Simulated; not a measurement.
## Run report: EuAgSeF, single-point calculation (part 1 of 2)

The run: single-point calculation of EuAgSeF (P4/nmm, 8 atoms in the cell). Method and program: DFT PBEsol, scalar-relativistic, plane waves, PAW; levels and slopes on a dense k mesh at the converged density, spin-polarised.

The structure derives from an entry of the Crystallography Open Database. Figures and captions count atoms from 1; the log counts them from 0 in places.

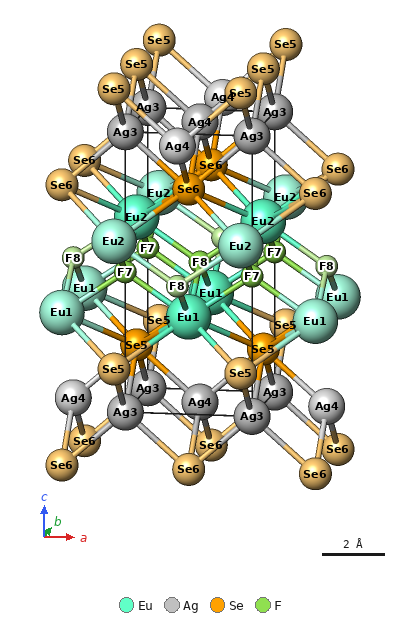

**Figure 1.** The input geometry (ball-and-stick view of the cell of the calculation, seen slightly off an axis; neighbours outside the cell are drawn fainter; atoms are numbered from 1 in the order of the input). An atom can appear more than once, as a periodic image.

**Results in brief**

| quantity | value |
| --- | --- |
| outcome | converged |
| space group (tolerance 0.01 Å) | P4/nmm (129) |
| electrons treated | 118 |
| free energy | −44832.8754 eV |
| Fermi energy | 12.717 eV |
| net moment of the cell | 13.94 μB |
| integrated absolute moment | 14.08 μB |
| pressure | −2.90 GPa |
| largest force (length of the vector) | 0.240 eV/Å |
| hardware | 2 threads of Arm Neoverse N1, 98 GiB of memory available, shared host |
| wall time | 18 min (CPU time 35 min) |
| peak memory | 3 GiB |

**Input**
```yaml
crystal:
  lattice:
    - [4.15427, 0.0, 0.0]
    - [0.0, 4.15427, 0.0]
    - [0.0, 0.0, 9.2183]
  atoms:
    - { symbol: Eu, position: [0.5, 0.0, 0.34758], spin: 7.0 }
    - { symbol: Eu, position: [0.0, 0.5, 0.65242], spin: 7.0 }
    - { symbol: Ag, position: [0.0, 0.0, 0.0] }
    - { symbol: Ag, position: [0.5, 0.5, 0.0] }
    - { symbol: Se, position: [0.0, 0.5, 0.1968] }
    - { symbol: Se, position: [0.5, 0.0, 0.8032] }
    - { symbol: F, position: [0.0, 0.0, 0.5] }
    - { symbol: F, position: [0.5, 0.5, 0.5] }
basis:
  ecutwfc: 420
kpoints:
  mp_grid: { grid: [10, 10, 6] }
hamiltonian:
  xc: pbesol
  pseudopotentials: { kind: paw }
scf:
  occupations: { method: gaussian, width: 0.05 }
output:
  forces: true
  eigenvalues: true
  eigenstates:
    nscf_kmesh: { grid: [26, 26, 12] }
    top_band: c6
    de_dk: true
    localisation: true
  stress: true
  populations: true
checkpoint:
  write: ck
  compress: false
  write_wavefunctions: false
  write_every: 100000
magnetization:
  spin_polarized: true
```

Launch command:
```bash
dft run input.yaml --threads 2 --pin off --max-ram 5120MiB --backend cpu --events-out ev --progress --plain --runs-dir out
```

**What the program printed**
```
Eu: projections on atomic orbitals take those of the free atom [Kr 4d10] 4f7 5s2 5p6 5d0 6s2, of charge +0.00 (hamiltonian.pseudopotentials.projection_atoms); the dataset's partial waves leave at most 1.0e-3 of an orbital's norm unspanned inside its sphere
Engine: dft, aarch64-unknown-linux-gnu
Pseudopotentials: kind: paw
Pseudopotential: Eu, paw, valence charge 17, recommended cutoff 420 eV (normal), Eu.paw
Pseudopotential: Ag, paw, valence charge 19, recommended cutoff 420 eV (normal), Ag.paw
Pseudopotential: Se, paw, valence charge 16, recommended cutoff 420 eV (normal), Se.paw
Pseudopotential: F, paw, valence charge 7, recommended cutoff 420 eV (normal), F.paw
Functional definition: PBEsol
  exchange = pbesol_x
  correlation = pbesol_c
Crystal: 8 atoms, lattice volume = 159.089 Å³
Basis set: ecut = 420 eV, 3071 PW (Γ), exchange–correlation on 60×60×128 points (8 copies of the dense FFT grid, shifted against one another)
Bands: 80, of which v1, the nominal top of the filled ones, is band 59 counted from 1 (58 counted from 0)
Symmetry: 16 space group operations
Space group: P4/nmm (ITA 129), of the structure as read, at distance tolerance 5.4e-5 Å
Magnetic group: BNS 129.411 (UNI 1071), of the structure as read, at distance tolerance 5.4e-5 Å
k-points: 84 of 600
Non-local potential: Eu, projectors of the file, l = 0: 3, l = 1: 2, l = 2: 2, l = 3: 3
Non-local potential: Ag, projectors of the file, l = 0: 3, l = 1: 2, l = 2: 2, l = 3: 1
Non-local potential: Se, projectors of the file, l = 0: 2, l = 1: 2, l = 2: 3, l = 3: 1
Non-local potential: F, projectors of the file, l = 0: 2, l = 1: 2, l = 2: 1
PAW form: soft (Blöchl's): semilocal exchange-correlation on the pseudo side does not see the compensation charge
PAW frozen core: Eu, regenerated for the run's functional, and the local potential with it (the file was generated under x = pbe(κ = 0.804, μ = 0.2195149727645171), c = pbe(β = 0.06672455060314922))
PAW frozen core: Ag, regenerated for the run's functional, and the local potential with it (the file was generated under x = pbe(κ = 0.804, μ = 0.2195149727645171), c = pbe(β = 0.06672455060314922))
PAW frozen core: Se, regenerated for the run's functional, and the local potential with it (the file was generated under x = pbe(κ = 0.804, μ = 0.2195149727645171), c = pbe(β = 0.06672455060314922))
PAW frozen core: F, regenerated for the run's functional, and the local potential with it (the file was generated under x = pbe(κ = 0.804, μ = 0.2195149727645171), c = pbe(β = 0.06672455060314922))
PAW one-centre angular grid: Eu, 590 points (default); XC on 64 Gauss nodes
PAW one-centre angular grid: Ag, 590 points (default); XC on 64 Gauss nodes
PAW one-centre angular grid: Se, 590 points (default); XC on 64 Gauss nodes
PAW one-centre angular grid: F, 110 points (default); XC on 64 Gauss nodes
Initial density: superposition of atomic densities (chi_scale 0.1, normalization cell, long waves of neutral atoms (reshape's long-wave potential 6.12 eV rms, cloud 2.02 Å wide))
Starting moments: Σ|m| = 14 μB on 2 of 8 sites
Initial wavefunctions: pseudopotential atomic-orbital guess
Functional: x = pbesol(κ = 0.804, μ = 0.12345679012345678), c = pbesol(β = 0.046)
SCF iter   1: F=—  HF=-44838.494124 eV  |F-HF|=—  |Δ(HF+E_count)|=         —  Δρ=7.72e-2 (↑7.72e-2 ↓6.58e-2)  dr2=4.22e1  dr2_m=6.39e-1  M=13.463 μB ∫|m|=13.772 μB  β_m=0.30  ethr=3.10e-3  ⟨swp⟩=5.9  Hψ=44851  notcnv=0  defer=60
Mixer restart at iter 1: flushing history
preconditioner: auto → Kerker (q_TF=auto, 2.596 Å⁻¹)  [metal: Δε(μ)=0.002 eV  Ē_g=12.024 eV  σ=0.050 eV  W_gap=0.02  n_scr=54 (ndim 8)  ℏωp=26.0 eV  f_vac=0.000  D(μ)=17.46/eV (n_scr^D=228)]
spin=Collinear: Kerker preconditioning applied to the charge; magnetization (m = ρ↑ − ρ↓) channel mixes plain (no charge-response kernel on spin).
SCF iter   2: F=—  HF=-44833.763999 eV  |F-HF|=—  |Δ(HF+E_count)|=    4.73e0  Δρ=3.22e-2 (↑3.22e-2 ↓2.46e-2)  dr2=1.44e1  dr2_m=3.18e-1  M=13.536 μB ∫|m|=13.707 μB  β_m=0.39  ethr=3.10e-3  ⟨swp⟩=2.7  Hψ=24567  notcnv=0  defer=1504
SCF iter   3: F=—  HF=-44832.828000 eV  |F-HF|=—  |Δ(HF+E_count)|=   9.36e-1  Δρ=1.65e-2 (↑1.65e-2 ↓9.79e-3)  dr2=5.91e0  dr2_m=1.13e-1  M=13.619 μB ∫|m|=13.750 μB  β_m=0.56  ethr=3.10e-3  ⟨swp⟩=2.6  Hψ=22524  notcnv=0  defer=1480
SCF iter   4: F=—  HF=-44832.772471 eV  |F-HF|=—  |Δ(HF+E_count)|=   5.55e-2  Δρ=9.34e-3 (↑9.34e-3 ↓5.59e-3)  dr2=1.44e0  dr2_m=1.90e-2  M=13.790 μB ∫|m|=13.904 μB  β_m=0.70  ethr=3.10e-3  ⟨swp⟩=2.9  Hψ=19985  notcnv=0  defer=1495
SCF iter   5: F=—  HF=-44832.871593 eV  |F-HF|=—  |Δ(HF+E_count)|=   9.91e-2  Δρ=4.62e-3 (↑4.62e-3 ↓3.58e-3)  dr2=1.77e-1  dr2_m=3.40e-3  M=13.925 μB ∫|m|=14.057 μB  β_m=0.85  ethr=1.22e-3  ⟨swp⟩=4.0  Hψ=25475  notcnv=0  defer=1475
SCF iter   6: F=—  HF=-44832.878655 eV  |F-HF|=—  |Δ(HF+E_count)|=   7.06e-3  Δρ=1.75e-3 (↑1.75e-3 ↓1.32e-3)  dr2=2.70e-2  dr2_m=4.76e-4  M=13.945 μB ∫|m|=14.086 μB  β_m=0.92  ethr=1.50e-4  ⟨swp⟩=4.7  Hψ=27922  notcnv=0  defer=1553
SCF iter   7: F=—  HF=-44832.876899 eV  |F-HF|=—  |Δ(HF+E_count)|=   1.76e-3  Δρ=6.32e-4 (↑6.32e-4 ↓6.10e-4)  dr2=8.51e-3  dr2_m=7.00e-5  M=13.942 μB ∫|m|=14.080 μB  β_m=0.87  ethr=2.29e-5  ⟨swp⟩=2.1  Hψ=24366  notcnv=0  defer=1554
SCF iter   8: F=—  HF=-44832.873724 eV  |F-HF|=—  |Δ(HF+E_count)|=   3.17e-3  Δρ=1.43e-3 (↑1.43e-3 ↓3.51e-4)  dr2=5.84e-3  dr2_m=6.08e-4  M=13.940 μB ∫|m|=14.074 μB  β_m=0.85  ethr=7.21e-6  ⟨swp⟩=3.2  Hψ=25207  notcnv=0  defer=1558
SCF iter   9: F=—  HF=-44832.875458 eV  |F-HF|=—  |Δ(HF+E_count)|=   1.73e-3  Δρ=2.57e-4 (↑2.57e-4 ↓2.17e-4)  dr2=2.51e-3  dr2_m=8.32e-6  M=13.939 μB ∫|m|=14.074 μB  β_m=0.75  ethr=4.95e-6  ⟨swp⟩=2.8  Hψ=22633  notcnv=0  defer=1562
SCF iter  10: F=—  HF=-44832.874653 eV  |F-HF|=—  |Δ(HF+E_count)|=   8.05e-4  Δρ=4.67e-4 (↑4.67e-4 ↓1.85e-4)  dr2=1.23e-3  dr2_m=6.29e-5  M=13.939 μB ∫|m|=14.073 μB  β_m=0.69  ethr=2.12e-6  ⟨swp⟩=2.0  Hψ=24667  notcnv=0  defer=1562
SCF iter  11: F=—  HF=-44832.874607 eV  |F-HF|=—  |Δ(HF+E_count)|=   4.65e-5  Δρ=1.55e-4 (↑1.55e-4 ↓9.95e-5)  dr2=1.94e-4  dr2_m=7.52e-6  M=13.939 μB ∫|m|=14.075 μB  β_m=0.80  ethr=1.04e-6  ⟨swp⟩=2.3  Hψ=17766  notcnv=0  defer=1564
SCF iter  12: F=—  HF=-44832.874599 eV  |F-HF|=—  |Δ(HF+E_count)|=   7.33e-6  Δρ=5.40e-5 (↑5.40e-5 ↓4.96e-5)  dr2=1.71e-5  dr2_m=3.64e-7  M=13.939 μB ∫|m|=14.075 μB  β_m=0.86  ethr=1.65e-7  ⟨swp⟩=2.1  Hψ=20463  notcnv=0  defer=1570
SCF iter  13: F=—  HF=-44832.875440 eV  |F-HF|=—  |Δ(HF+E_count)|=   8.41e-4  Δρ=2.46e-5 (↑2.46e-5 ↓2.37e-5)  dr2=4.62e-6  dr2_m=4.76e-8  M=13.939 μB ∫|m|=14.075 μB  β_m=0.92  ethr=1.45e-8  ⟨swp⟩=2.0  Hψ=20438  notcnv=0  defer=1567
SCF iter  14: F=—  HF=-44832.875440 eV  |F-HF|=—  |Δ(HF+E_count)|=   1.74e-7  Δρ=1.59e-5 (↑1.59e-5 ↓1.16e-5)  dr2=9.88e-7  dr2_m=3.52e-8  M=13.939 μB ∫|m|=14.075 μB  β_m=0.83  ethr=3.92e-9  ⟨swp⟩=2.0  Hψ=18686  notcnv=0  defer=1567
SCF iter  15: F=—  HF=-44832.875440 eV  |F-HF|=—  |Δ(HF+E_count)|=   5.86e-8  Δρ=4.50e-6 (↑4.50e-6 ↓4.39e-6)  dr2=8.43e-8  dr2_m=5.42e-9  M=13.939 μB ∫|m|=14.075 μB  β_m=0.84  ethr=8.37e-10  ⟨swp⟩=2.0  Hψ=19708  notcnv=0  defer=1567
SCF iter  16: F=—  HF=-44832.875440 eV  |F-HF|=—  |Δ(HF+E_count)|=   1.60e-8  Δρ=2.79e-6 (↑2.79e-6 ↓9.59e-7)  dr2=2.08e-8  dr2_m=2.35e-9  M=13.939 μB ∫|m|=14.075 μB  β_m=0.91  ethr=7.15e-11  ⟨swp⟩=2.0  Hψ=18895  notcnv=0  defer=1567
SCF iter  17: F=—  HF=-44832.875440 eV  |F-HF|=—  |Δ(HF+E_count)|=   3.86e-9  Δρ=1.18e-6 (↑1.18e-6 ↓3.63e-7)  dr2=2.85e-9  dr2_m=5.58e-10  M=13.939 μB ∫|m|=14.075 μB  β_m=0.73  ethr=1.76e-11  ⟨swp⟩=2.0  Hψ=22090  notcnv=0  defer=1566
SCF iter  18: F=—  HF=-44832.875440 eV  |F-HF|=—  |Δ(HF+E_count)|=   1.70e-9  Δρ=2.77e-7 (↑2.77e-7 ↓1.93e-7)  dr2=3.75e-10  dr2_m=2.70e-11  M=13.939 μB ∫|m|=14.075 μB  β_m=0.86  ethr=2.41e-12  ⟨swp⟩=2.0  Hψ=22089  notcnv=0  defer=1567
SCF iter  19: F=—  HF=-44832.875440 eV  |F-HF|=—  |Δ(HF+E_count)|=  1.82e-10  Δρ=1.66e-7 (↑1.66e-7 ↓9.57e-8)  dr2=1.22e-10  dr2_m=6.47e-12  M=13.939 μB ∫|m|=14.075 μB  β_m=0.93  ethr=1.00e-12  ⟨swp⟩=1.5  Hψ=14439  notcnv=0  defer=1567
SCF iter  20: F=—  HF=-44832.875440 eV  |F-HF|=—  |Δ(HF+E_count)|=  1.46e-11  Δρ=4.24e-8 (↑4.24e-8 ↓3.83e-8)  dr2=1.89e-11  dr2_m=2.14e-13  M=13.939 μB ∫|m|=14.075 μB  β_m=0.87  ethr=1.00e-12  ⟨swp⟩=1.1  Hψ=13457  notcnv=0  defer=1567
SCF iter  21: F=-44832.875440 eV  HF=-44832.875440 eV  |F-HF|=0.00e0  |Δ(HF+E_count)|=  7.28e-12  Δρ=1.51e-8 (↑1.48e-8 ↓1.51e-8)  dr2=5.66e-12  dr2_m=8.06e-15  M=13.939 μB ∫|m|=14.075 μB  ethr=1.00e-12  ⟨swp⟩=12.8  Hψ=80085  notcnv=0
SCF 1 converged in 21 iterations: F = -44832.875440 eV  dr2 = 5.66e-12
  greatest PAW one-centre occupation: 1.001 electrons in one spin orbital (limit 2), on the Ag atom at site 3 (counted from 0), in its partial waves of l = 0
```

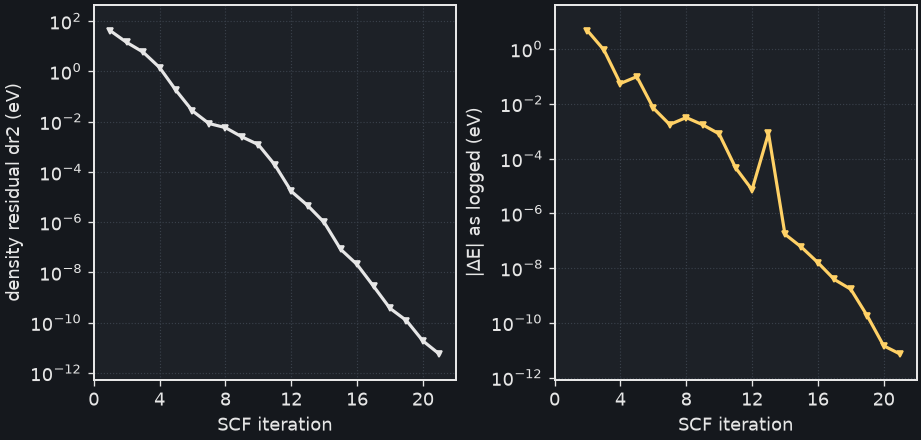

**Figure 2.** Convergence of the self-consistent field: density residual dr2 and size of the energy change against the SCF iteration. The residual falls at every step.
